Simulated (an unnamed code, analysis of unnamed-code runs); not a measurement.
# Be_Al in AlN (P6_3mc), charge 0, part 2 of 2

Aim: the structure, spin and electronic states of Be_Al in AlN (P6_3mc) with charge 0. The model is a cell of 96 host atoms with 1 Al taken out and 1 Be put in.

unnamed code; plane-wave PAW DFT, LDA; relaxation and single points of a defect supercell.

So far: The starting structure; Geometry, LDA.

### Step 3. Levels and charges at this geometry

Level of this step: plane-wave PAW DFT, LDA; single point of a neutral defect supercell on the structure relaxed with LDA (unnamed code).

This run also reports how far each state near the gap is spread, and the spin density at the nuclei.

q0_M1.point/input.yaml reads:

```yaml
crystal:
  checkpoint: "../q0_M1.relax_smeared.run"
  host: checkpoint
basis:
  ecutwfc: 420
  xc_grid: 2
hamiltonian:
  xc: lda
kpoints:
  mp_grid: { grid: [1, 1, 1] }
magnetization:
  spin_polarized: true
  initial_magnetization: 1
  spin_locking: { lock_magnetization: hard }
scf:
  occupations: { method: fermi_dirac, width: 0.01 }
  max_iter: 100
output:
  forces: true
  eigenvalues: true
  charged_corrections:
    epsilon: [4.5, 4.5, 4.73]
    static_epsilon: [8.21, 8.21, 9.77]
    defect_position: [0.666667, 0.666667, 0.498504]
  eigenstates: { localisation: true }
  populations: true
  efg: {}
  band_densities: [{ bands: [v1, v1] }, { bands: [c1, c1] }]
  write_density: true
  write_potential: true
  volumetric_format: npy
checkpoint:
  write: "../q0_M1.point.run"
  compress: false
  write_wavefunctions: false
  write_every: 100000
```

Started as:

```sh
dft run input.yaml --threads 4 --pin off --max-ram 8478MiB --backend cpu --events-out ev --progress --plain --runs-dir out
```

Numbers of over 12 decimals in the logs are rounded to 6 here.

The log of the run:

```text
[...]
Warning: the atoms were moved onto the symmetric positions of the space group found under crystal.symmetry.tolerance 1.0e-5 (fractional; [...]
crystal.checkpoint: the structure is that of <dir>, a `relax` run, at its step 6: its result, under lda at a charge of 0 e; 96 atoms read, 0 with a starting moment; no density is read with it (checkpoint.read); crystal.structure_sha256 for this input is
[...]
Crystal: 96 atoms, lattice volume = 980.230 Å³
Basis set: ecut = 420 eV, 19239 PW (Γ), exchange–correlation on 144×144×144 points (8 copies of the dense FFT grid, shifted against one another)
Bands: 288, of which v1, the nominal top of the filled ones, is band 192 counted from 1 (191 counted from 0)
Symmetry: 6 space group operations
[...]
k-points: 1
[...]
Starting moments: Σ|m| = 1 μB on 96 of 96 sites
[...]
SCF iter   1: F=—  HF=-42355.832845 eV  |F-HF|=—  |Δ(HF+E_count)|=         —  Δρ=6.85e-2 (↑6.85e-2 ↓6.77e-2)  dr2=2.19e2  dr2_m=1.05e-1  M=1.000 μB ∫|m|=1.012 μB  β_m=0.30  ethr=3.10e-3  ⟨swp⟩=6.0  Hψ=2568  notcnv=0  defer=28
[...]
SCF iter  12: F=-42284.764585 eV  HF=-42284.764585 eV  |F-HF|=1.01e-8  |Δ(HF+E_count)|=   1.60e-8  Δρ=6.81e-7 (↑6.03e-7 ↓6.81e-7)  dr2=1.32e-8  dr2_m=2.77e-10  M=1.000 μB ∫|m|=1.102 μB  ethr=2.61e-11  ⟨swp⟩=28.0  Hψ=5271  notcnv=0
SCF 1 converged in 12 iterations: F = -42284.764585 eV  dr2 = 1.32e-8
[...]
SCF converged after 12 iterations
[...]
Magnetization: 1.0000 μB (192.0000 up, 191.0000 down)
Absolute magnetization: 1.1060 μB (∫|ρ↑−ρ↓|, with the PAW one-centre terms)
[...]
Per-site moments (μB) at R_I (Å): [(0.000116558, 0.774601), (0.000116558, 0.774601), (0.000175313, 0.774227), [... 93 left out ...]
Free energy (F): -42284.764585 eV
[...]
Internal energy: -42284.764584 eV  (E = F + TS)
E sigma→0 (E₀):  -42284.764584 eV
Entropy (-TS):   -0.000001 eV (-0.000 meV/atom)
Fermi energy:    7.111670 (↑ 9.254007, ↓ 7.026237) eV
[...]
--- Forces (eV/Å), atoms counted from 1 ---
  atom   1  Al     0.00024780    -0.00126257     0.00014269
  atom   2  Al    -0.00024780    -0.00126257     0.00014269
  [... 71 atoms left out ...]
  atom  74  Al     0.00147147    -0.00084956    -0.00177017
  atom  75  Al    -0.00000000     0.00169911    -0.00177017
  [... 1 atom left out ...]
  atom  77  Be    -0.00000000    -0.00000000    -0.00145424
  [... 4 atoms left out ...]
  atom  82  N     -0.00173688    -0.00100279    -0.00345203
  atom  83  N      0.00173688    -0.00100279    -0.00345203
  atom  84  N     -0.00000000     0.00200557    -0.00345203
  atom  85  Al     0.00722287     0.00417013    -0.00197209
  atom  86  Al    -0.00722287     0.00417013    -0.00197209
  atom  87  Al    -0.00000000    -0.00834025    -0.00197209
  [... 4 atoms left out ...]
  atom  92  N      0.00000000     0.00000000     0.00929873
  [... 4 atoms left out ...]
  max |Σ_I F_I| component: 4.87e-6 eV/Å
--- PAW observables at the nuclei: V_zz in 10²¹ V/m², potentials from the cell's mean, atoms counted from 1 ---
  [... 146 lines on atoms farther from the defect left out ...]
  atom  74  Al V_zz =    -0.335106   η = 0.3039   by run symmetry: allowed
            electrostatic potential = -1231.904586 V   contact ρ = 9981.648583 e/Å³   contact ρ_s (e/Å³): all electrons -0.020077, valence -0.016269
  atom  75  Al V_zz =    -0.335106   η = 0.3039   by run symmetry: allowed
[...]
atom  77  Be V_zz =    +0.330612   η = 0.0000   by run symmetry: allowed
[...]
atom  82  N  V_zz =    +1.318896   η = 0.2069   by run symmetry: allowed
[...]
atom  83  N  V_zz =    +1.318896   η = 0.2069   by run symmetry: allowed
[...]
atom  84  N  V_zz =    +1.318896   η = 0.2069   by run symmetry: allowed
[...]
atom  85  Al V_zz =    +1.507974   η = 0.4946   by run symmetry: allowed
[...]
atom  86  Al V_zz =    +1.507974   η = 0.4946   by run symmetry: allowed
[...]
atom  87  Al V_zz =    +1.507974   η = 0.4946   by run symmetry: allowed
[...]
atom  92  N  V_zz =    +2.883351   η = 0.0000   by run symmetry: allowed
[...]
--- Band table (eV) ---
[...]
--- Löwdin populations: 96 sites ---
  site symbol       q [e]    m [muB]
     0     Al      1.9239    -0.0013
     1     Al      1.9239    -0.0013
  [... 71 atoms left out ...]
    73     Al      1.9426    -0.0017
    74     Al      1.9426    -0.0017
  [... 1 atom left out ...]
    76     Be      0.4290    -0.0020
  [... 4 atoms left out ...]
    81      N      6.1097     0.0628
    82      N      6.1097     0.0628
    83      N      6.1097     0.0628
    84     Al      1.9361    -0.0055
    85     Al      1.9361    -0.0055
    86     Al      1.9361    -0.0055
  [... 4 atoms left out ...]
    91      N      6.0548     0.1659
  [... 4 atoms left out ...]
  spilling = 0.008514 (of n_electrons = 383.000000)
--- Band densities, each state counted as filled ---
  window                                       electrons  max residual (eV)  cut levels
  bands: [v1, v1]                    1.000000 + 1.000000             7.2e-5           0
  bands: [c1, c1]                    1.000000 + 1.000000             1.0e-4           0
```

Elapsed: 35 s, on 4 threads of Arm Neoverse V1, shared host; peak memory 1.8 GiB; 2.3 min of CPU time.

Reading the cycles: dr2 is the Hartree energy of the density residual (eV), the measure of convergence; HF is the Harris–Foulkes estimate of the energy, which meets the free energy F at convergence.

From eigenstates.tsv, first k-point; energies on the run's zero. The participation number counts the atoms that a state is spread over, of 96; bands count from 0.

```
spin  band  energy (eV)  occupation  participation  largest share on  share
down   185        6.496        1.00           28.6               N82   0.10
down   186        6.539        1.00           36.5               N83   0.07
down   187        6.539        1.00           36.5               N84   0.07
down   188        6.693        1.00           21.4               N92   0.18
down   189        6.888        1.00           32.6               N83   0.09
down   190        6.888        1.00           32.6               N84   0.09
down   191        7.158        0.00           29.2               N92   0.13
down   192       11.455        0.00           93.9                N7   0.01
down   193       11.985        0.00           88.6              Al62   0.02
down   194       11.985        0.00           88.6              Al15   0.02
down   195       12.272        0.00           76.2              Al40   0.02
  up   186        6.519        1.00           36.3               N84   0.07
  up   187        6.519        1.00           36.3               N83   0.07
  up   188        6.588        1.00           19.5               N92   0.19
  up   189        6.863        1.00           34.8               N84   0.08
  up   190        6.863        1.00           34.8               N82   0.09
  up   191        7.066        1.00           44.7               N92   0.08
  up   192       11.442        0.00           93.9                N7   0.01
  up   193       11.982        0.00           88.6              Al37   0.02
  up   194       11.982        0.00           88.6              Al15   0.02
  up   195       12.266        0.00           75.7              Al40   0.02
  up   196       12.293        0.00           73.9              Al25   0.02
```

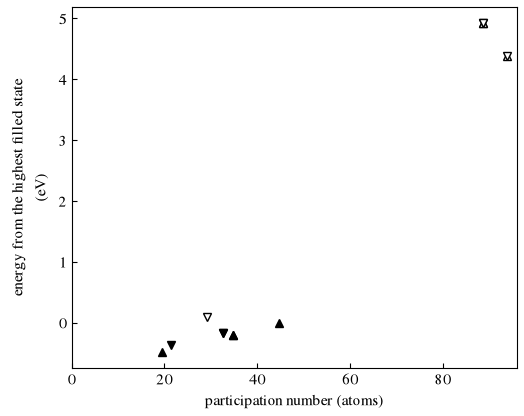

States next to the filling edge at the first k-point: energy against spread. Filled marks are occupied, open marks empty; triangles up and down are the spins.

Under LDA at the zone centre alone, the highest filled state is spin up, spread over 45 of 96 atoms, and the lowest empty one, 0.09 eV above it, is spin down, spread over 29 of 96 atoms.

Valence electrons by atom (Löwdin), nearest atoms first, with the excess over far atoms of the same element, which can also hold differences between inequivalent host sites (the log counts sites from 0):

```
atom  distance from the centre (Å)  electrons  excess
Be77                          0.04      0.429       -
 N83                          1.79      6.110   0.100
 N84                          1.80      6.110   0.100
 N82                          1.80      6.110   0.100
 N92                          1.86      6.055   0.045
Al86                          3.00      1.936   0.014
Al74                          3.00      1.943   0.020
Al87                          3.00      1.936   0.014
```

The largest moments in the atoms' spheres: N92 0.11, N82 0.04, N84 0.04, N83 0.04, N94 0.03, N95 0.03 μB.

Isotropic hyperfine couplings from the contact spin densities (Fermi contact term with core polarisation, no dipolar part), the largest:

```
atom  isotope  distance from the centre (Å)  contact spin density (e/Å³)  A (MHz)
Al85     27Al                          3.00                      -0.0522     -9.0
Al86     27Al                          3.00                      -0.0522     -9.0
Al87     27Al                          3.00                      -0.0522     -9.0
Al28     27Al                          3.05                      -0.0260     -4.5
Al30     27Al                          3.05                      -0.0260     -4.5
Al52     27Al                          3.05                      -0.0260     -4.5
Al54     27Al                          3.05                      -0.0260     -4.5
Al76     27Al                          3.05                      -0.0260     -4.5
Al78     27Al                          3.05                      -0.0260     -4.5
Al40     27Al                          5.82                      -0.0232     -4.0
```

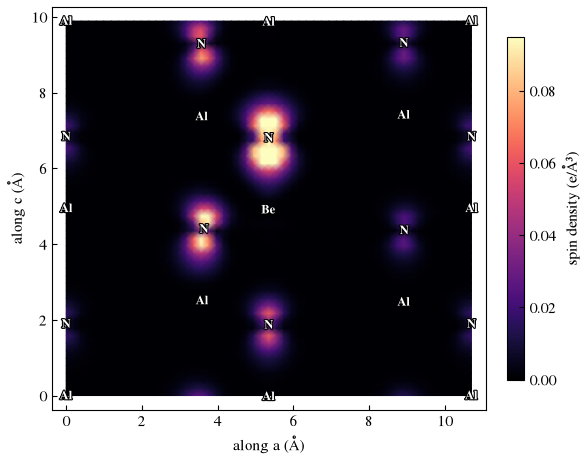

Spin density in the ac plane at fractional y = 0.667, through the centre, with atoms of Al and N and Be within 0.45 Å of it.

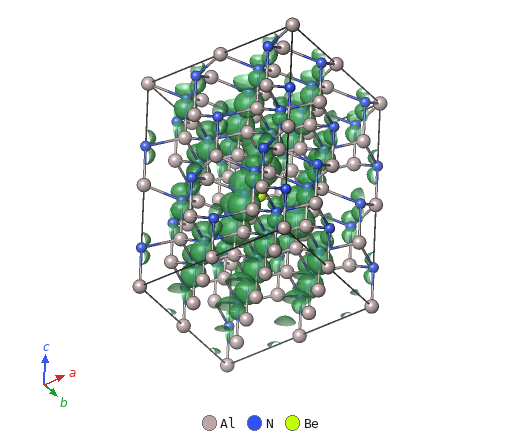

Surface of spin density = 0.0039 e/Å³, which holds about 70 % of the integral of its size.

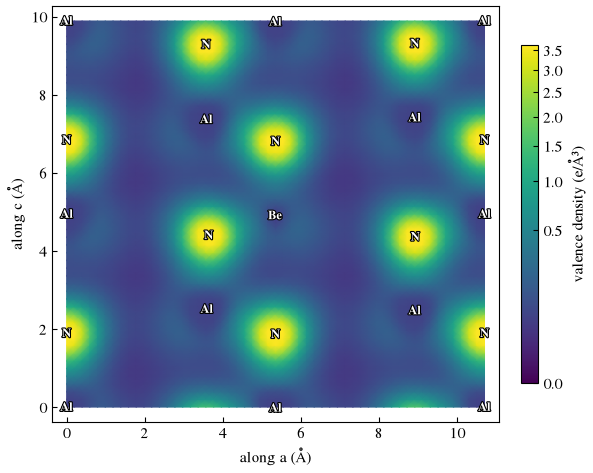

Valence density in the ac plane at fractional y = 0.667, through the centre, with atoms of Al and N and Be within 0.45 Å of it. It is the smooth field of the valence electrons, not physical close to the nuclei. The colour scale is stretched toward low values.

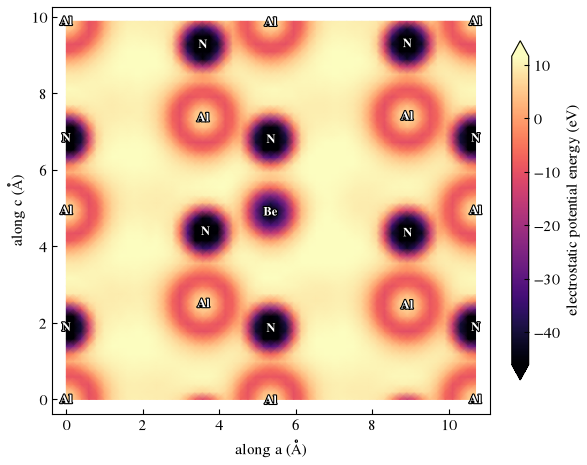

Electrostatic potential energy in the ac plane at fractional y = 0.667, through the centre, with atoms of Al and N and Be within 0.45 Å of it. With pseudopotentials it is smooth inside the atoms' cores, unlike the true potential.

From the caveats of place-levels on the LDA run of this state at the zone centre alone, each cut to its opening words:

- charge 0 (1 μB): its only k-point is the zone centre, where a defect's energies can be off by tenths of an eV or more

### Step 4. Results

```json
{"charge": "0", "total moment": "1.00 μB, locked in the input", "energy gained in the first finished relaxation of this state as set up": "2.92 eV, from the randomly displaced start", "largest displacement from the ideal sites": "0.08 Å", "neighbours of Be77": "N 1.78, N 1.78, N 1.79, N 1.90, Al 2.97, Al 2.97, Al 2.97, Al 3.03, Al 3.03, Al 3.03 Å", "move of Be77 off its site": "0.04 Å", "highest filled state at the first k-point": "spin up, spread over 45 of 96 atoms", "lowest empty state at the first k-point": "0.09 eV above it, spin down, spread over 29 of 96 atoms", "largest moment in an atom's sphere": "0.11 μB on N92"}
```

In words: At charge 0 the cell relaxes by 2.92 eV from its start (a figure that depends in part on that start) in its first finished relaxation; after the last one (LDA) atoms stand up to 0.08 Å from the ideal sites; at the first k-point the highest filled state is spread over 45 of 96 atoms and the lowest empty one lies 0.09 eV above it. place-levels (LDA) holds charge 0 at 1 μB, and puts (0/−1) at 0.37 eV above the valence top, with a gap of 4.42 eV. The energy fell by 2.920 eV from the randomly displaced start; against the sites as typed, N84 ends farthest off, by 0.08 Å, once the mean shift is taken out. Under LDA the spin or a carrier reads as spread out; as far as it is, those hyperfine couplings shrink as the cell grows and aren't those of a centre alone. Keep in mind: sampling at the zone centre alone can move energies of charged and open-shell states by tenths of an eV or more in cells of this size; LDA makes the gap too small and tends to spread out bound carriers.

[Logs are printed without paths, hosts, clocks, repeated set-up lines and the standing remarks that a program may print on its own settings, such as how far it seeks lower states.]

[Hosts, paths, dates, database ids (printed as entryN), source tags and the programs' standing remarks are cut or masked in the printed files.]

[A defect's name tells the site on which it was built; relaxed atoms can leave that site.]

[For some hosts the program warned that the k-mesh of the response run may be too coarse for force constants and the static dielectric constant; such warnings are not shown here.]
